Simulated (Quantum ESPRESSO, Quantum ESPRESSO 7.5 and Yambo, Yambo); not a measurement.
## TePb (Fm-3m): Bethe-Salpeter spectra with Yambo

Aim: the absorption spectrum of TePb (Fm-3m) with electron-hole interaction, and what each part of the kernel does.

Main program and level: Quantum ESPRESSO 7.5 and Yambo 5.3.0; PBE and many-body steps on it, plane waves.

## 1. The starting structure

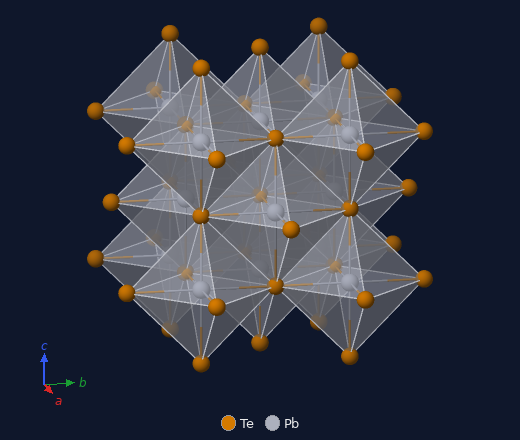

The cell as given, slightly off an axis (tellurium orange, lead light grey). This picture shows the conventional cell, with its axes. Some periodic images of atoms are drawn too.

The cell and positions come from the Crystallography Open Database and are kept as given unless a step says otherwise. Spin-orbit coupling is left out unless a step names it.

## 2. Empty states on the mesh, 4×4×4 mesh, 176 bands

This step: Quantum ESPRESSO 7.5; DFT, PBE, plane waves, norm-conserving pseudopotentials.

The sums over transitions need many empty states on a uniform mesh; this step solves for them.

pw.in reads:

```
&control
  calculation = 'nscf'
  prefix = 'x'
  outdir = 'o'
  pseudo_dir = 'pseudo'
/
&system
  ibrav = 0
  nat = 2
  ntyp = 2
  ecutwfc = 88.0
  nbnd = 176
  force_symmorphic = .true.
/
&electrons
  conv_thr = 1e-9
  electron_maxstep = 80
  diago_full_acc = .true.
  diago_thr_init = 5e-6
/
ATOMIC_SPECIES
  Te 127.6 Te.upf
  Pb 207.2 Pb.upf
CELL_PARAMETERS angstrom
  -0.0000000000 3.2310000000 3.2310000000
  3.2310000000 0.0000000000 3.2310000000
  3.2310000000 3.2310000000 0.0000000000
ATOMIC_POSITIONS crystal
  Te 0.5000000000 0.5000000000 0.5000000000
  Pb 0.0000000000 0.0000000000 0.0000000000
K_POINTS automatic
  4 4 4 0 0 0
```

Command:

```console
$ OMP_NUM_THREADS=1 mpirun -n 4 pw.x -nk 4 -in pw.in > pw.out
```

Log:

```text
Program PWSCF v.7.5 starts

     This program is part of the open-source Quantum ESPRESSO suite
     for quantum simulation of materials; please cite
         "P. Giannozzi et al., J. Phys.:Condens. Matter 21 395502 (2009);
         "P. Giannozzi et al., J. Phys.:Condens. Matter 29 465901 (2017);
         "P. Giannozzi et al., J. Chem. Phys. 152 154105 (2020);
     in publications or presentations arising from this work. More details at

     Atomic positions and unit cell read from directory:
     o/x.save/

     Message from routine setup:
[...]
-148.2927-129.0558 -98.3157 -98.3157 -98.3157 -70.7414 -70.7414 -70.7414
[...]
[... 10 further rows ...]
    93.2019  94.6147  94.9417  95.2681  95.7533  95.7533  96.9686  96.9686
    96.9991  98.3381  98.3381  98.4532  98.6852  98.6852  98.6875  99.2351

          k = 0.3536 0.0000 0.0000 (  6374 PWs)   bands (ev):

     [... further k-points ...]

     highest occupied, lowest unoccupied level (ev):    10.5849   11.3227

     XML data file, pseudopotentials, collected wavefunctions

=------------------------------------------------------------------------------=
   JOB DONE.
=------------------------------------------------------------------------------=
```

Run time: 12 s. Hardware: 4 MPI ranks of Intel Xeon 6975P-C (Granite Rapids), shared host; peak memory 0.66 GiB.

Numbers from this step:

| Quantity | Value |
| --- | --- |
| gap | 0.7378 eV |
| k of the valence top | 0, 0, -0.5 |
| k of the conduction bottom | 0, 0, -0.5 |
| least direct gap | 0.7378 eV |
| k points computed | 8 |
| lowest point of the top converged band, above the valence top | 86.9015 eV |

On this mesh the gap is 0.738 eV.

The density comes from a self-consistent run that is not shown.

## 3. Conversion and set-up

This step: Yambo 5.3.0; conversion and set-up on PBE, plane waves, norm-conserving pseudopotentials.

The states are converted to the many-body program's format and the q mesh is built.

Command:

```console
$ (cd o/x.save; p2y > p2y.log; mv SAVE ../..); yambo > setup.log
```

Log:

```text
 Yambo, version 5.3.0

 [02] CORE Variables Setup
 =========================

  [02.01] Unit cells
  ==================

  Cell kind             :  FCC
  Atoms in the cell     :  Te  Pb
  number of Te atoms    :  1
  number of Pb atoms    :  1

  List of atomic masses
  Mass of Te    :  127.6000
  Mass of Pb    :  207.2000

  List of atomic coordinates    : [cc]
  Te1       :  6.105705  6.105705  6.105705  order 1
  Pb1       :  0.000000  0.000000  0.000000  order 2

  Alat factors          :  6.105705  6.105705  6.105705 [a.u.]
  Direct lattice volume :  455.2369 [a.u.]
[...]
==========================================

 IBZ Q-points                                      :   8
 BZ  Q-points                                      :   64

 K/Q-points units:
 rlu = crystal or reduced units; cc = cartesian coordinates; iku = interal k-units

 Q [1]          [rlu]:  0.000000  0.000000  0.000000
 Q [2]          [rlu]:  0.12654E-17  0.12654E-17  0.25000
 Q [3]          [rlu]: -0.25308E-17 -0.25308E-17 -0.50000
[...]
Q [7]          [rlu]:  0.14476E-16 -0.50000     -0.50000
 Q [8]          [rlu]:  0.250000 -0.500000 -0.250000

  [03.01] X indexes
  =================

   [03.01.01] Sigma indexes
   ========================

 [06] Game Over & Game summary
```

## 4. Screening and self-energy, 4×4×4 mesh, 176 bands, screening to 197.3 eV

G0W0 replaces the xc potential by the self-energy, built once from these orbitals. Only a window of levels is corrected, while the sums run over the empty bands that the input names.

This step: G0W0 on PBE, plane waves, norm-conserving pseudopotentials.

gw1.in reads:

```
HF_and_locXC
gw0
dyson
ppa
em1d
rim_cut
RandQpts= 1000000
RandGvec= 1 RL
EXXRLvcs= 88 Ry
VXCRLvcs= 352 Ry
Chimod= "HARTREE"
% BndsRnXp
 1 | 176 |
%
NGsBlkXp= 14.5 Ry
% LongDrXp
 1 | 1 | 1 |
%
% GbndRnge
 1 | 176 |
%
DysSolver= "n"
ExtendOut
PPAPntXp= 27.21138 eV
% QPkrange
 1 | 8 | 21 | 29 |
%
```

Command:

```console
$ OMP_NUM_THREADS=1 mpirun -n 4 yambo -F gw1.in -J gw1 -C gw1 > gw1.log
```

Log:

```text
 Yambo, version 5.3.0

 [02] CORE Variables Setup
 =========================

  [... cell, symmetries and grids as in the set-up ...]

  [02.05] Energies & Occupations
  ==============================

  [X] === General ===
  [X] Electronic Temperature                        :  0.000000  0.000000 [eV K]
  [X] Bosonic    Temperature                        :  0.000000  0.000000 [eV K]
  [X] Finite Temperature mode                       : no
  [X] El. density                                   :  0.68189E+24 [cm-3]
[...]
Sx RL components                                 :   6423

   QP @ state[ 1 ] K range                          :   1   8
   QP @ state[ 1 ] b range                          :  21  29
   GF energies kind                                 : Perdew, Burke & Ernzerhof(X)+Perdew, Burke & Ernzerhof(C)
   GF WF`s kind                                     : Perdew, Burke & Ernzerhof(X)+Perdew, Burke & Ernzerhof(C)
   Xs energies kind                                 : Perdew, Burke & Ernzerhof(X)+Perdew, Burke & Ernzerhof(C)
   Xs WF`s kind                                     : Perdew, Burke & Ernzerhof(X)+Perdew, Burke & Ernzerhof(C)

 [11] Game Over & Game summary
```

This step gave:

```
G0W0 gap on the mesh                         : 0.9031 eV
starting gap on the mesh                     : 0.7378 eV
k of the valence top                         : 0, 0, -0.5
k of the conduction bottom                   : 0, 0, -0.5
least direct G0W0 gap on the computed points : 0.9031 eV
```

The gap on the mesh goes from 0.74 eV to 0.90 eV, a correction of +0.17 eV.

The gap opens by 0.165 eV; the next steps shift the empty bands rigidly by 0.165 eV.

## 5. Excitons

Light makes an electron and a hole together. The Bethe-Salpeter equation adds their screened attraction and their exchange, in a window of bands around the gap.

This step: Bethe-Salpeter equation on PBE with a scissors shift, plane waves, norm-conserving pseudopotentials.

bse3.in reads:

```
optics
bss
bse
em1s
dipoles
rim_cut
RandQpts= 1000000
RandGvec= 1 RL
Chimod= "HARTREE"
BSKmod= "SEX"
BSEmod= "resonant"
BSSmod= "d"
BSENGexx= 30 Ry
BSENGBlk= 6 Ry
% BSEQptR
 1 | 1 |
%
% BSEBands
 21 | 30 |
%
% BEnRange
 0 | 6 | eV
%
% BDmRange
 0.1 | 0.1 | eV
%
BEnSteps= 121
% BLongDir
 1 | 0 | 0 |
%
% BndsRnXs
 1 | 94 |
%
NGsBlkXs= 6 Ry
% LongDrXs
 1 | 1 | 1 |
%
% KfnQP_E
 0.165 | 1.0 | 1.0 |
%
WRbsWF
```

Command:

```console
$ OMP_NUM_THREADS=1 mpirun -n 4 yambo -F bse3.in -J bse3 -C bse3 > bse3.log
```

Log:

```text
 Yambo, version 5.3.0

 [02] CORE Variables Setup
 =========================

  [... cell, symmetries and grids as in the set-up ...]

  [02.05] Energies & Occupations
  ==============================

  [X] === General ===
  [X] Electronic Temperature                        :  0.000000  0.000000 [eV K]
  [X] Bosonic    Temperature                        :  0.000000  0.000000 [eV K]
  [X] Finite Temperature mode                       : no
  [X] El. density                                   :  0.68189E+24 [cm-3]
  [X] Fermi Level                                   :  10.58492 [eV]

  [X] === Gaps and Widths ===
  [X] Conduction Band Min                           :  0.737770 [eV]
  [X] Valence Band Max                              :  0.000000 [eV]
  [X] Filled Bands                                  :  23
  [X] Empty Bands                                   :   24  176
  [X] Direct Gap                                    :  0.737770 [eV]
  [X] Direct Gap localized at k                     :  3
  [X] Indirect Gap                                  :  0.737770 [eV]
  [X] Indirect Gap between kpts                     :  3  3
  [X] Last valence band width                       :  2.797112 [eV]
  [X] 1st conduction band width                     :  3.341498 [eV]

 [03] Transferred momenta grid and indexing
 ==========================================

 [BZ sampling] Q-grid is User defined and/or read from the database

 IBZ Q-points                                      :   8
 BZ  Q-points                                      :   64

 K/Q-points units:
 rlu = crystal or reduced units; cc = cartesian coordinates; iku = interal k-units

 Q [1]          [rlu]:  0.000000  0.000000  0.000000
 Q [2]          [rlu]:  0.12654E-17  0.12654E-17  0.25000
 Q [3]          [rlu]: -0.25308E-17 -0.25308E-17 -0.50000
 Q [4]          [rlu]: -0.72382E-17  0.25000      0.25000
 Q [5]          [rlu]:  0.96551E-17  0.25000      0.50000
 Q [6]          [rlu]: -0.25308E-17  0.25000     -0.25000
 Q [7]          [rlu]:  0.14476E-16 -0.50000     -0.50000
 Q [8]          [rlu]:  0.250000 -0.500000 -0.250000

  [03.01] X + BSE indexes
  =======================

   [03.01.01] Sigma indexes
   ========================

 [04] Coloumb potential Random Integration (RIM)
 ===============================================

  [04.01] RIM initialization
  ==========================

  * Diagonal components only detected *

  8 x (sBL volume)        :  0.068110 [a.u.]
  sBZ random points       :  1000000
  Points outside the sBZ  :   7987327
  RL volume               :  0.544882 [a.u.]
  Integrated volume       :  0.545746 [a.u.]

  [04.02] RIM integrals
  =====================

  Gamma point sphere radius             :  0.074078 [a.u.]
  Points outside the sphere             :   799513
  [Int_sBZ(q=0) 1/q^2]*(Vol_sBZ)^(-1/3) =:  7.764325
                                 should be <:  7.795600

  Summary of Coulomb integrals for non-metallic bands |Q|[au] RIM/Bare

  Q [1] 0.100000E-4 0.995988 * Q [2] 0.222800 1.066458
  Q [4] 0.257267 1.065091 * Q [6] 0.363830 1.027253
  Q [5] 0.426629 1.020682 * Q [3] 0.445599 1.017918
  Q [7] 0.514534 1.014689 * Q [8] 0.575266 1.011759

 [WARNING] [Xs] User bands 1-94 break level degeneracy

 [05] External/Internal QP corrections
 =====================================

 [QP_apply] Action to be applied: USER defined scissor

  [05.01]  QP corrections report
  ==============================

  [K+QP] === General ===
  [K+QP] Electronic Temperature                     :  0.000000  0.000000 [eV K]
  [K+QP] Bosonic    Temperature                     :  0.000000  0.000000 [eV K]
  [K+QP] Finite Temperature mode                    : no
  [K+QP] El. density                                :  0.68189E+24 [cm-3]
  [K+QP] Fermi Level                                :  0.000000 [eV]

  [K+QP] === Gaps and Widths ===
  [K+QP] Conduction Band Min                        :  0.902770 [eV]
  [K+QP] Valence Band Max                           :  0.000000 [eV]
  [K+QP] Filled Bands                               :  23
  [K+QP] Empty Bands                                :   24  176
  [K+QP] Direct Gap                                 :  0.902770 [eV]
  [K+QP] Direct Gap localized at k                  :  3
  [K+QP] Indirect Gap                               :  0.902770 [eV]
  [K+QP] Indirect Gap between kpts                  :  3  3
  [K+QP] Last valence band width                    :  2.797112 [eV]
  [K+QP] 1st conduction band width                  :  3.341498 [eV]

  [coarse-grid] Minimum Bare Gap        [ev]:  0.737770
  [coarse-grid] Minimum Gap Correction  [ev]:  0.165000

  Eqp @ K [1]
  -158.8776 -139.6408 -108.9006 -108.9006 -108.9006  -81.3263  -81.3263  -81.3263
  -36.16511 -36.16511 -36.16002 -36.16002 -36.16002 -16.72790 -16.72790 -16.71958
  -16.71958 -16.71958 -12.02017  -5.60319  -1.34558  -1.34558  -1.34558   4.24427
   4.244268  4.244268  5.990398  5.990398  5.990398  7.535795  7.768666  8.224417
    8.22442  18.38126  18.38126  18.38126  19.65709  19.65709  19.65709  21.72276
   21.72276  21.72276  22.35223  22.35223  23.53602  23.53602  23.53602  25.67024
  Eqp @ K [2]
[...]
Eqp @ K [3]
[...]
Eqp @ K [4]
[...]
Eqp @ K [5]
[...]
[... 2 further k-points ...]
  Eqp @ K [8]
[...]
5.39554   5.39554   7.01955   7.01955  11.35292  11.35842  12.01675  12.08767
   12.08767  14.60821  15.86368  16.86403  16.87508  16.87508  17.64363  17.93536
   18.79885  19.13386  19.13386  19.39654  20.83751  20.83751  23.28531  23.28531

 [06] Dipoles
 ============

  [06.01] Setup: observables and procedures
  =========================================

  [WARNING] [x,Vnl] slows the Dipoles computation. To neglect it rename the ns.kb_pp file

  [WARNING] [r,Vnl^pseudo] included in position and velocity dipoles.

  [WARNING] In case H contains other non local terms, these are neglected

 [07] Static Dielectric Matrix
 =============================

 [WR./bse3//ndb.em1s]------------------------------------------------------------
  Brillouin Zone Q/K grids (IBZ/BZ)                :    8   64    8   64
  RL vectors                                       :   7631 [WF]
  Coulomb cutoff potential                         : none
  Electronic Temperature                           :  0.000000 [K]
  Bosonic    Temperature                           :  0.000000 [K]
  Static diel. fun.  energies                      : Perdew, Burke & Ernzerhof(X)+Perdew, Burke & Ernzerhof(C)
  wavefunctions                                    : Perdew, Burke & Ernzerhof(X)+Perdew, Burke & Ernzerhof(C)
  Global Gauge                                     : length
  X matrix size                                    :  137
  X band range                                     :    1   94
  X e/h energy range                               : -1.000000 -1.000000 [eV]
  X Time ordering                                  : T
  X Hxc Kernel                                     : HARTREE
  X Drude frequency                                :  0.000000  0.000000
  X poles                                          :  100.0000 [o/o]
  RL vectors in the sum                            :   7631
  [r,Vnl] included                                 : yes
  Field direction                                  :  0.577350E-5  0.577350E-5  0.577350E-5
  BZ energy Double Grid                            : no
  BZ energy DbGd points                            : 0
  BZ Q point size factor                           : -1.000000
  X Optical Averaged directions                    : none

 [08] Bethe Salpeter Equation driver
 ===================================

  [08.01] Bethe Salpeter Equation @q1
  ===================================

   [08.01.01] Transition pre-analysis @q1
   ======================================

   [08.01.02] Transition Groups build-up @q1
   =========================================

   [BSK] Transition groups (total):  16
   [BSK] Size (resonant):  1344
   [BSK]         (total):  1344
   [BSK] N. of matrices :  1

   [08.01.03] Loading Dipoles @q1
   ==============================

   [08.01.04] Independent Particles properties @q1
   ===============================================

   ==========================================================

   [BSE] Exchange components :  1291
   [BSE] Correlation components :   137   459

    [08.01.05.01] Screened interaction header I/O
    =============================================

    [08.01.05.02] Main kernel loop
    ==============================

    [08.01.05.03] Wave-Function Phases
    ==================================

    [BSE] WF phases found       :  49.53125 [o/o]

   [08.01.06] BSE solver(s) @q1
   ============================

   [08.01.07] Diago Solver @q1
   ===========================

 [11] Game Over & Game summary
```

This step gave:

| Quantity | Value |
| --- | --- |
| transitions in the window | 1344 |
| direct gap of the transition levels | 0.9028 eV |
| lowest state | 0.8684 eV |
| first strong exciton (over a fiftieth of the strongest listed) | 0.8698 eV |
| binding of the lowest state below the direct gap | 0.03440 eV |
| Coulomb term of one mesh cell | 0.06606 eV |

The binding is 0.52 times the screened Coulomb term of one mesh cell (0.07 eV), so it is not shown settled.

The lowest state lies at 0.868 eV, 0.034 eV under the direct gap.

Lines within 3 meV are set at the lowest of them, and the highest group, which the list may cut short, is left out; lines within 3 meV are set at the lowest of them, and the highest group, which the list may cut short, is left out. Lines of the exciton spectrum (strongest = 100):

| position (eV) | lines merged | strength, relative |
| --- | --- | --- |
| 0.868 | 4 | 17 |
| 1.379 | 3 | 100 |
| 1.392 | 3 | 0.0 |
| 1.400 | 2 | 0.0 |
| 1.727 | 3 | 55 |
| 1.744 | 3 | 0.0 |
| 1.748 | 2 | 0.0 |

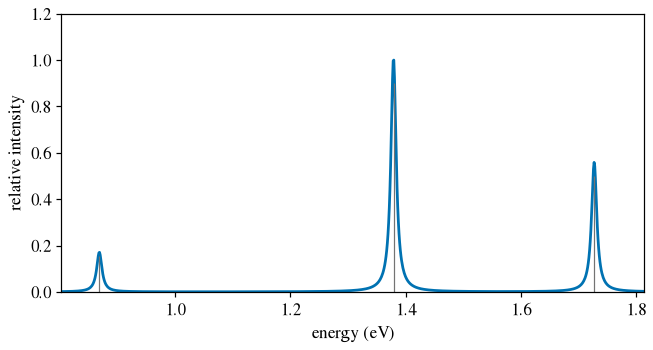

The exciton spectrum, broadened with Lorentzians of width 0.011 eV; bars mark the lines.

The ε₂ has structure finer than the step of the table below, so its rows give means over 0.25 eV, whole bins alone (the curve runs from 0 to 6 eV). Peaks (eV: height): BSE 1.400: 107, 1.700: 67.6, 2.150: 77.5; no electron-hole interaction 1.450: 96.7, 1.800: 58.1, 2.200: 70.0.

Field along x; broadening 0.1 eV; transition window only. Limits: finite bands, cutoff and mesh; mesh may overstate the screening; no spin-orbit coupling; exciton not shown settled in the k mesh. Table of ε₂ by photon energy; means over each step:

| photon energy (eV) | BSE | no electron-hole interaction |
| --- | --- | --- |
| 0.25 | 1.90 | 1.52 |
| 0.50 | 3.55 | 2.65 |
| 0.75 | 12.5 | 8.25 |
| 1.00 | 17.7 | 14.0 |
| 1.25 | 53.3 | 30.0 |
| 1.50 | 65.5 | 67.5 |
| 1.75 | 54.1 | 46.4 |
| 2.00 | 43.7 | 32.7 |
| 2.25 | 58.1 | 62.6 |
| 2.50 | 28.8 | 44.6 |
| 2.75 | 16.9 | 23.9 |
| 3.00 | 15.0 | 24.5 |
| 3.25 | 8.85 | 12.5 |
| 3.50 | 5.81 | 8.80 |
| 3.75 | 5.90 | 8.21 |
| 4.00 | 3.47 | 4.86 |
| 4.25 | 2.01 | 3.46 |
| 4.50 | 0.960 | 1.31 |
| 4.75 | 0.814 | 0.955 |
| 5.00 | 0.954 | 1.03 |
| 5.25 | 2.47 | 2.23 |
| 5.50 | 3.81 | 5.50 |
| 5.75 | 2.72 | 3.36 |

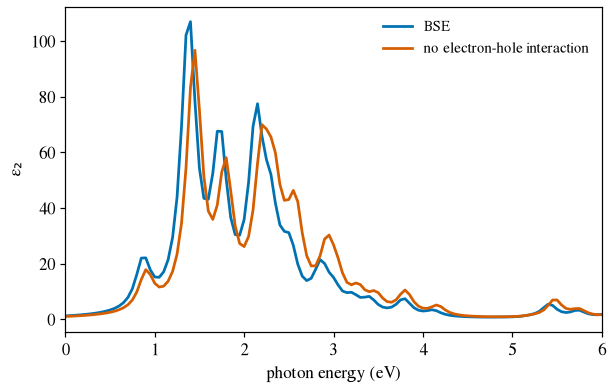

ε₂, plotted against photon energy.

[end of part 1 of 3]

[Paths, hosts, dates, memory and timing lines, banners, echoed tables and standing remarks are left out of the program output.]

[Logs are printed without paths, hosts, clocks, repeated set-up lines and the standing remarks that a program may print on its own settings, such as how far it seeks lower states.]

[Runs of the session that timed out or met a known fault of the program may be left out.]

[Hosts, paths, dates, database ids (printed as entryN), source tags and the programs' standing remarks are cut or masked in the printed files.]
